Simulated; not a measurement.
# SiAsH₃ (triplet): correlated methods under varied settings at a displaced geometry (v2)

Aim: run SiAsH₃ (triplet) at one geometry under a spread of methods and options, and see what each costs and gives.

Method: the settings change from run to run; program: unnamed code, Gaussian basis.

22 further runs of the same task are left out: 8 that didn't finish, 14 set aside as unsound or not needed.

## Step 1: The geometry

The geometry is a PBE0/def2-TZVP stationary point (not a proven minimum) with its atoms shifted at random (size 0.100 Å). No spin-orbit coupling is included. The filled d shell of As may be among the frozen orbitals whatever the setting's name suggests; the logs give the count.

5 atoms, charge 0, spin multiplicity 3.

Atoms are counted from 1 here; the program's logs count them from 0.

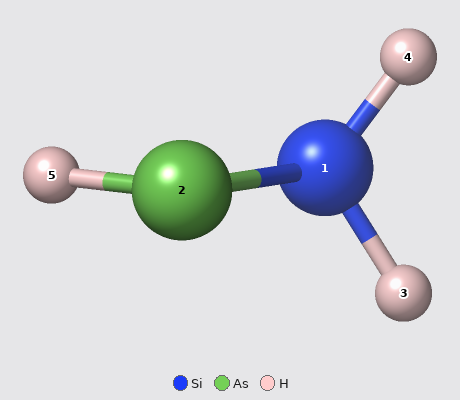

The geometry (silicon blue, arsenic green, hydrogen pink); atoms are numbered from 1 in the order of the file.

As a file:

```tsv
atom	x (Å)	y (Å)	z (Å)
Si1	0.1184	-0.1222	1.6678
As2	-0.0465	0.0532	-0.6724
H3	-1.1737	0.5355	2.2355
H4	1.3172	0.4802	2.2537
H5	0.0102	-1.5648	-0.9791
```

## Step 2: CASSCF(6,7)/6-31G

File in.yaml:

```yaml
crystal:
  periodic: [false, false, false]
  atoms:
    - {symbol: Si, position_ang: [0.118417, -0.122181, 1.667802]}
    - {symbol: As, position_ang: [-0.046457, 0.053189, -0.672423]}
    - {symbol: H, position_ang: [-1.173720, 0.535451, 2.235473]}
    - {symbol: H, position_ang: [1.317158, 0.480175, 2.253688]}
    - {symbol: H, position_ang: [0.010209, -1.564771, -0.979053]}
basis:
  gaussian: {orbitals: 6-31G}
magnetization: {spin_polarized: false, initial_magnetization: 2}
correlation: {active_space: {window: {electrons: 6, orbitals: 7}}}
scf: {lower_state_search: off}
```

On the command line:

```bash
> dft run in.yaml --threads 1 --pin off --events-out ev --progress --plain --max-ram 2393MiB
```

The log of the run:

```text
Functional definition: HF
  name "HF"
  cite "Fock, Z. Phys. 61, 126 (1930) doi:10.1007/BF01340294"
  parent pbe
  exchange = exact_x
  correlation = 0
these checks for a lower state are left out or cut short: stability, starts, cluster_reference, orbital_swaps, neighbouring_geometries, increment
486 factors; integrals over basis functions are off by at most 3.2e-4 eV
mean field evaluation 1: about -68691.9034 eV, gradient 8.2e0 eV
mean field evaluation 2: about -68691.9831 eV, gradient 8.3e0 eV
mean field evaluation 4: about -68692.6986 eV, gradient 1.1e0 eV
mean field evaluation 8: about -68692.7050 eV, gradient 2.5e-1 eV
mean field -68692.70584207 eV, -2524.4103781077 hartree, gradient 1.5e-6 eV, S^2 2.000000; 0 other end points of the search recorded, 0 dependent functions left out
reference -68692.70584207 eV, -2524.4103781077 hartree; 26, 24 occupied and 22, 24 virtual orbitals, 486 factors
state -68693.69586543 eV, -2524.4467607952 hartree
Total energy: -68693.69586543 eV, -2524.4467607952 hartree
Checks for a lower state left out: stability, starts, cluster_reference, orbital_swaps, neighbouring_geometries, increment
```

Wall time 1.9 s (1 thread of Arm Neoverse V2, shared host).

From the report: 1,225 determinants; active occupations 1.97, 1.95, 1.00, 1.00, 0.05, 0.03, 0.00.

## Step 3: CCSDT(Q)/STO-3G

Changes to in.yaml since step 2:

```diff
@@ -9,5 +9,7 @@
 basis:
-  gaussian: {orbitals: 6-31G}
+  gaussian: {orbitals: STO-3G}
 magnetization: {spin_polarized: false, initial_magnetization: 2}
-correlation: {active_space: {window: {electrons: 6, orbitals: 7}}}
-scf: {lower_state_search: off}
+hamiltonian: {xc: {name: PBE}, pseudopotentials: {relativity: none}}
+correlation: {method: ccsdt_q, electrons: outside_noble_gas}
+accuracy: high
+scf: {lower_state_search: light}
```

The command is unchanged.

The log of the run:

```text
Functional definition: PBE
  name "PBE"
  cite "Perdew, Burke & Ernzerhof, Phys. Rev. Lett. 77, 3865 (1996) doi:10.1103/PhysRevLett.77.3865"
  parent pbe
  parameter kappa = 0.804
  parameter beta = 0.06672455060314922
  exchange = pbe_x(kappa = kappa, mu = beta*pi^2/3)
  correlation = pbe_c(beta = beta)
442 factors; integrals over basis functions are off by at most 9.3e-9 eV
mean field evaluation 1: about -67969.1750 eV, gradient 1.2e1 eV
mean field evaluation 2: about -67969.1279 eV, gradient 1.2e1 eV
mean field evaluation 4: about -67969.7259 eV, gradient 2.3e0 eV
mean field evaluation 8: about -67969.7649 eV, gradient 1.8e-2 eV
mean field evaluation 16: about -67969.7649 eV, gradient 9.1e-8 eV
mean field -67969.76492967 eV, -2497.8427896039 hartree, gradient 9.2e-8 eV, S^2 2.000000; 0 other end points of the search recorded, 0 dependent functions left out
19 core orbitals not correlated: weight in the atoms' cores, before any rotation towards them, 0.993 or more for the frozen orbitals, at most 0.001 for the correlated occupied ones
reference -67934.08187598 eV, -2496.5314615678 hartree; 7, 5 occupied and 4, 6 virtual orbitals, 442 factors
second order -1.58118863 eV of doubles, -0.20472188 eV of singles
cycle   1  -2.23609885 eV  change   -4.5e-1 eV  update   6.6e-2
cycle   2  -2.52376274 eV  change   -2.9e-1 eV  update   2.9e-2
cycle   3  -2.55563882 eV  change   -3.2e-2 eV  update   9.3e-3
cycle   4  -2.56541718 eV  change   -9.8e-3 eV  update   5.1e-3
cycle   5  -2.56704963 eV  change   -1.6e-3 eV  update   1.9e-3
cycle   6  -2.56673987 eV  change    3.1e-4 eV  update   8.0e-4
cycle   7  -2.56673022 eV  change    9.6e-6 eV  update   3.2e-4
cycle   8  -2.56684770 eV  change   -1.2e-4 eV  update   1.0e-4
cycle   9  -2.56686269 eV  change   -1.5e-5 eV  update   5.1e-5
cycle  10  -2.56684194 eV  change    2.1e-5 eV  update   1.9e-5
cycle  11  -2.56683939 eV  change    2.6e-6 eV  update   8.4e-6
cycle  12  -2.56683920 eV  change    1.9e-7 eV  update   3.4e-6
cycle  13  -2.56684176 eV  change   -2.6e-6 eV  update   1.4e-6
cycle  14  -2.56684159 eV  change    1.7e-7 eV  update   5.8e-7
cycle  15  -2.56684110 eV  change    4.8e-7 eV  update   2.6e-7
cycle  16  -2.56684087 eV  change    2.3e-7 eV  update   1.2e-7
cycle  17  -2.56684086 eV  change    6.9e-9 eV  update   6.2e-8
cycle  18  -2.56684085 eV  change    1.2e-8 eV  update   3.3e-8
cycle  19  -2.56684088 eV  change   -2.6e-8 eV  update   2.0e-8
cycle  20  -2.56684056 eV  change    3.1e-7 eV  update   8.9e-8
cycle  21  -2.56684044 eV  change    1.3e-7 eV  update   3.5e-8
cycle  22  -2.56684042 eV  change    2.2e-8 eV  update   1.2e-8
cycle  23  -2.56684042 eV  change  -1.5e-10 eV  update   5.5e-9
cycle  24  -2.56684042 eV  change  -7.2e-10 eV  update   2.5e-9
cycle  25  -2.56684042 eV  change   5.1e-10 eV  update  9.7e-10
perturbative correction -0.00075027 eV, -0.0000275718 hartree
Total energy: -67936.64946667 eV, -2496.6258187851 hartree
```

Wall time 2.8 s (1 thread of Arm Neoverse V2, shared host).

From the report: correlation -2.5676 eV; T1 0.024; largest double amplitude 0.08. The orbitals are Kohn-Sham ones, so correlation energy and T1 don't compare with those on Hartree-Fock orbitals.

## Step 4: MP2 on UHF/cc-pVDZ

File in.yaml:

```yaml
crystal:
  periodic: [false, false, false]
  atoms:
    - {symbol: Si, position_ang: [0.118417, -0.122181, 1.667802]}
    - {symbol: As, position_ang: [-0.046457, 0.053189, -0.672423]}
    - {symbol: H, position_ang: [-1.173720, 0.535451, 2.235473]}
    - {symbol: H, position_ang: [1.317158, 0.480175, 2.253688]}
    - {symbol: H, position_ang: [0.010209, -1.564771, -0.979053]}
basis:
  gaussian: {orbitals: cc-pVDZ}
magnetization: {spin_polarized: true, initial_magnetization: 2}
correlation: {method: mp2, electrons: valence}
output: {forces: true}
```

The command is unchanged.

The log of the run:

```text
Functional definition: HF
  name "HF"
  cite "Fock, Z. Phys. 61, 126 (1930) doi:10.1007/BF01340294"
  parent pbe
  exchange = exact_x
  correlation = 0
642 factors; integrals over basis functions are off by at most 1.2e-3 eV
mean field evaluation 1: about -68702.0813 eV, gradient 7.9e0 eV
mean field evaluation 2: about -68702.0986 eV, gradient 7.9e0 eV
mean field evaluation 4: about -68703.1337 eV, gradient 9.6e-1 eV
mean field evaluation 8: about -68703.1616 eV, gradient 4.1e-3 eV
mean field -68703.16158916 eV, -2524.7946197260 hartree, gradient 9.1e-6 eV, S^2 2.015870; 0 other end points of the search recorded, 0 dependent functions left out
14 core orbitals not correlated: weight in the atoms' cores, before any rotation towards them, 1.000 or more for the frozen orbitals, at most 0.000 for the correlated occupied ones
reference -68703.16158916 eV, -2524.7946197260 hartree; 12, 10 occupied and 34, 36 virtual orbitals, 642 factors
second order -5.24607184 eV of doubles, -0.00000000 eV of singles
the calculation of the forces begins
Total energy: -68708.40766100 eV, -2524.9874093102 hartree
Atom 0 at     0.118417    -0.122181     1.667802 Å, force    -1.419116    -0.149189     0.386816 eV/Å
Atom 1 at    -0.046457     0.053189    -0.672423 Å, force     0.152615    -1.645665    -0.763929 eV/Å
Atom 2 at    -1.173720     0.535451     2.235473 Å, force     0.923401    -0.346050    -0.228002 eV/Å
Atom 3 at     1.317158     0.480175     2.253688 Å, force     0.403551     0.365357     0.159450 eV/Å
Atom 4 at     0.010209    -1.564771    -0.979053 Å, force    -0.060452     1.775547     0.445664 eV/Å
Dipole moment:     0.042637    -0.059588     0.025180 e Å
```

Wall time 1.9 s (1 thread of Arm Neoverse V2, shared host).

From the report: ⟨S²⟩ of the determinant 2.016 (pure triplet: 2.00).

## Step 5: BCCD on UHF/STO-3G

Changes to in.yaml since step 4:

```diff
@@ -9,5 +9,4 @@
 basis:
-  gaussian: {orbitals: cc-pVDZ}
+  gaussian: {orbitals: STO-3G}
 magnetization: {spin_polarized: true, initial_magnetization: 2}
-correlation: {method: mp2, electrons: valence}
-output: {forces: true}
+correlation: {method: bccd, electrons: valence}
```

Launched as before.

The log of the run:

```text
Functional definition: HF
  name "HF"
  cite "Fock, Z. Phys. 61, 126 (1930) doi:10.1007/BF01340294"
  parent pbe
  exchange = exact_x
  correlation = 0
305 factors; integrals over basis functions are off by at most 4.1e-5 eV
mean field evaluation 1: about -67934.0489 eV, gradient 6.4e0 eV
mean field evaluation 2: about -67934.0612 eV, gradient 6.4e0 eV
mean field evaluation 4: about -67934.7011 eV, gradient 8.6e-1 eV
mean field evaluation 8: about -67934.7250 eV, gradient 5.3e-3 eV
mean field evaluation 16: about -67931.6196 eV, gradient 1.7e0 eV
mean field evaluation 32: about -67931.6304 eV, gradient 1.4e0 eV
mean field -67934.72502325 eV, -2496.5550967939 hartree, gradient 8.0e-6 eV, S^2 2.009241; 1 other end points of the search recorded, 0 dependent functions left out
determinant -67934.72502325 eV, -2496.5550967939 hartree, with singles and doubles -67936.97092390 eV, -2496.6376321205 hartree
determinant -67931.71318881 eV, -2496.4444139198 hartree, with singles and doubles -67933.81650272 eV, -2496.5217092802 hartree
14 core orbitals not correlated: weight in the atoms' cores, before any rotation towards them, 1.000 or more for the frozen orbitals, at most 0.000 for the correlated occupied ones
reference -67934.72502325 eV, -2496.5550967939 hartree; 12, 10 occupied and 4, 6 virtual orbitals, 305 factors
second order -1.46018688 eV of doubles, -0.00000000 eV of singles
cycle   1  -2.24565676 eV  change    2.4e-4 eV  update   3.0e-3
cycle   2  -2.24460944 eV  change    1.0e-3 eV  update   9.3e-4
cycle   3  -2.24415713 eV  change    4.5e-4 eV  update   5.6e-4
cycle   4  -2.24425174 eV  change   -9.5e-5 eV  update   1.8e-4
cycle   5  -2.24438693 eV  change   -1.4e-4 eV  update   7.8e-5
cycle   6  -2.24446264 eV  change   -7.6e-5 eV  update   3.7e-5
cycle   7  -2.24447188 eV  change   -9.2e-6 eV  update   1.5e-5
Total energy: -67936.96949513 eV, -2496.6375796142 hartree
```

It took 0.48 s on 1 thread of Arm Neoverse V2, shared host.

From the report: ⟨S²⟩ of the determinant 2.009 (pure triplet: 2.00); correlation -2.2445 eV; largest double amplitude 0.09.

## Step 6: NEVPT2(2,3)/6-31G

Changes to in.yaml since step 5:

```diff
@@ -9,4 +9,6 @@
 basis:
-  gaussian: {orbitals: STO-3G}
-magnetization: {spin_polarized: true, initial_magnetization: 2}
-correlation: {method: bccd, electrons: valence}
+  gaussian: {orbitals: 6-31G}
+magnetization: {spin_polarized: false, initial_magnetization: 2}
+hamiltonian: {pseudopotentials: {relativity: none}}
+correlation: {method: sc_nevpt2, electrons: outside_noble_gas, active_space: {window: {electrons: 2, orbitals: 3}}}
+accuracy: high
```

The command is unchanged.

The log of the run:

```text
Functional definition: HF
  name "HF"
  cite "Fock, Z. Phys. 61, 126 (1930) doi:10.1007/BF01340294"
  parent pbe
  exchange = exact_x
  correlation = 0
903 factors; integrals over basis functions are off by at most 6.1e-9 eV
mean field evaluation 1: about -68691.9873 eV, gradient 8.2e0 eV
mean field evaluation 2: about -68691.9931 eV, gradient 8.2e0 eV
mean field evaluation 4: about -68692.7010 eV, gradient 1.1e0 eV
mean field evaluation 8: about -68692.7063 eV, gradient 1.5e-3 eV
mean field -68692.70628848 eV, -2524.4103945131 hartree, gradient 1.9e-8 eV, S^2 2.000000; 0 other end points of the search recorded, 0 dependent functions left out
reference -68692.70628848 eV, -2524.4103945131 hartree; 26, 24 occupied and 22, 24 virtual orbitals, 903 factors
state -68692.70628848 eV, -2524.4103945131 hartree
state -68692.70628848 eV, -2524.4103945131 hartree; corrected -68695.18913638 eV, -2524.5016374903 hartree
WARN: 1 active orbitals are nearly empty or full. The corrections depend on them more than the energy does, and are more stable in an active space without them
Total energy: -68695.18913638 eV, -2524.5016374903 hartree
```

It took 3 s on 1 thread of Arm Neoverse V2, shared host.

From the report: 9 determinants; active occupations 1.00, 1.00, 0.00. The report marks this result as in doubt.

## Step 7: BCCD on UHF/cc-pVDZ

File in.yaml:

```yaml
crystal:
  periodic: [false, false, false]
  atoms:
    - {symbol: Si, position_ang: [0.118417, -0.122181, 1.667802]}
    - {symbol: As, position_ang: [-0.046457, 0.053189, -0.672423]}
    - {symbol: H, position_ang: [-1.173720, 0.535451, 2.235473]}
    - {symbol: H, position_ang: [1.317158, 0.480175, 2.253688]}
    - {symbol: H, position_ang: [0.010209, -1.564771, -0.979053]}
basis:
  gaussian: {orbitals: cc-pVDZ}
magnetization: {spin_polarized: true, initial_magnetization: 2}
correlation: {method: bccd, electrons: outside_noble_gas, diis_vectors: 12}
```

Launched as before.

The log of the run:

```text
Functional definition: HF
  name "HF"
  cite "Fock, Z. Phys. 61, 126 (1930) doi:10.1007/BF01340294"
  parent pbe
  exchange = exact_x
  correlation = 0
642 factors; integrals over basis functions are off by at most 1.2e-3 eV
mean field evaluation 1: about -68702.0813 eV, gradient 7.9e0 eV
mean field evaluation 2: about -68702.0986 eV, gradient 7.9e0 eV
mean field evaluation 4: about -68703.1337 eV, gradient 9.6e-1 eV
mean field evaluation 8: about -68703.1616 eV, gradient 4.1e-3 eV
mean field evaluation 16: about -68703.1374 eV, gradient 1.9e-1 eV
mean field evaluation 32: about -68700.7331 eV, gradient 1.0e-2 eV
mean field evaluation 64: about -68699.3638 eV, gradient 5.9e0 eV
mean field -68703.16158916 eV, -2524.7946197260 hartree, gradient 9.1e-6 eV, S^2 2.015870; 1 other end points of the search recorded, 0 dependent functions left out
determinant -68703.16158916 eV, -2524.7946197260 hartree, with singles and doubles -68709.04397973 eV, -2525.0107935925 hartree
determinant -68700.73314213 eV, -2524.7053759437 hartree, with singles and doubles -68706.58103626 eV, -2524.9202820894 hartree
19 core orbitals not correlated: weight in the atoms' cores, before any rotation towards them, 1.000 or more for the frozen orbitals, at most 0.000 for the correlated occupied ones
reference -68703.16158916 eV, -2524.7946197260 hartree; 7, 5 occupied and 34, 36 virtual orbitals, 642 factors
second order -4.76846815 eV of doubles, -0.00000000 eV of singles
cycle   1  -5.87609560 eV  change    6.3e-3 eV  update   5.2e-3
cycle   2  -5.87507208 eV  change    1.0e-3 eV  update   1.5e-3
cycle   3  -5.87476793 eV  change    3.0e-4 eV  update   9.1e-4
cycle   4  -5.87488808 eV  change   -1.2e-4 eV  update   5.0e-4
cycle   5  -5.87504589 eV  change   -1.6e-4 eV  update   2.0e-4
cycle   6  -5.87501735 eV  change    2.9e-5 eV  update   7.5e-5
cycle   7  -5.87501217 eV  change    5.2e-6 eV  update   3.0e-5
cycle   8  -5.87501209 eV  change    8.4e-8 eV  update   1.3e-5
Total energy: -68709.03660124 eV, -2525.0105224379 hartree
```

Wall time 3 s (1 thread of Arm Neoverse V2, shared host).

From the report: ⟨S²⟩ of the determinant 2.016 (pure triplet: 2.00); correlation -5.8750 eV; largest double amplitude 0.05.

## Step 8: CCSD(T) on ROHF/def2-mTZVP

Changes to in.yaml since step 7:

```diff
@@ -9,4 +9,5 @@
 basis:
-  gaussian: {orbitals: cc-pVDZ}
-magnetization: {spin_polarized: true, initial_magnetization: 2}
-correlation: {method: bccd, electrons: outside_noble_gas, diis_vectors: 12}
+  gaussian: {orbitals: def2-mTZVP}
+magnetization: {spin_polarized: false, initial_magnetization: 2}
+correlation: {method: ccsd_t, electrons: outside_noble_gas}
+output: {forces: true}
```

The command is unchanged.

The log of the run:

```text
Functional definition: HF
  name "HF"
  cite "Fock, Z. Phys. 61, 126 (1930) doi:10.1007/BF01340294"
  parent pbe
  exchange = exact_x
  correlation = 0
665 factors; integrals over basis functions are off by at most 8.0e-4 eV
mean field evaluation 1: about -68702.6380 eV, gradient 9.8e0 eV
mean field evaluation 2: about -68702.6383 eV, gradient 9.8e0 eV
mean field evaluation 4: about -68703.6326 eV, gradient 1.9e0 eV
mean field evaluation 8: about -68703.6480 eV, gradient 3.0e-2 eV
mean field evaluation 16: about -68703.6455 eV, gradient 4.0e-1 eV
mean field evaluation 32: about -68701.1708 eV, gradient 3.5e-2 eV
mean field -68703.64797224 eV, -2524.8124939746 hartree, gradient 2.1e-6 eV, S^2 2.000000; 1 other end points of the search recorded, 0 dependent functions left out
mean field evaluation 64: about -68702.6634 eV, gradient 8.1e0 eV
determinant -68703.64797224 eV, -2524.8124939746 hartree, with singles and doubles -68708.98246327 eV, -2525.0085329042 hartree
determinant -68701.17076225 eV, -2524.7214581867 hartree, with singles and doubles -68706.52562225 eV, -2524.9182456620 hartree
19 core orbitals not correlated: weight in the atoms' cores, before any rotation towards them, 1.000 or more for the frozen orbitals, at most 0.000 for the correlated occupied ones
reference -68703.64797224 eV, -2524.8124939746 hartree; 7, 5 occupied and 41, 43 virtual orbitals, 665 factors
second order -4.24898399 eV of doubles, -0.08130172 eV of singles
cycle   1  -5.31213105 eV  change   -2.0e-1 eV  update   1.9e-2
cycle   2  -5.32763090 eV  change   -1.5e-2 eV  update   5.4e-3
cycle   3  -5.33051297 eV  change   -2.9e-3 eV  update   1.8e-3
cycle   4  -5.33098414 eV  change   -4.7e-4 eV  update   6.5e-4
cycle   5  -5.33100791 eV  change   -2.4e-5 eV  update   3.2e-4
cycle   6  -5.33115753 eV  change   -1.5e-4 eV  update   1.3e-4
cycle   7  -5.33121603 eV  change   -5.8e-5 eV  update   5.6e-5
cycle   8  -5.33120806 eV  change    8.0e-6 eV  update   1.9e-5
cycle   9  -5.33120088 eV  change    7.2e-6 eV  update   7.6e-6
cycle  10  -5.33120046 eV  change    4.2e-7 eV  update   3.0e-6
cycle  11  -5.33120064 eV  change   -1.8e-7 eV  update   1.3e-6
cycle  12  -5.33120097 eV  change   -3.4e-7 eV  update   5.8e-7
perturbative correction -0.16928624 eV, -0.0062211545 hartree
the calculation of the forces begins
Total energy: -68709.14845945 eV, -2525.0146331512 hartree
Atom 0 at     0.118417    -0.122181     1.667802 Å, force    -1.336637    -0.121816     0.321639 eV/Å
Atom 1 at    -0.046457     0.053189    -0.672423 Å, force     0.144416    -1.175207    -0.592977 eV/Å
Atom 2 at    -1.173720     0.535451     2.235473 Å, force     0.835189    -0.317258    -0.189369 eV/Å
Atom 3 at     1.317158     0.480175     2.253688 Å, force     0.404024     0.349444     0.156575 eV/Å
Atom 4 at     0.010209    -1.564771    -0.979053 Å, force    -0.046992     1.264835     0.304132 eV/Å
Dipole moment:     0.044693    -0.070279     0.043643 e Å
```

It took 8 s on 1 thread of Arm Neoverse V2, shared host.

From the report: correlation -5.5005 eV; T1 0.022; largest double amplitude 0.04.

(Part 1 of 2 ends here.)
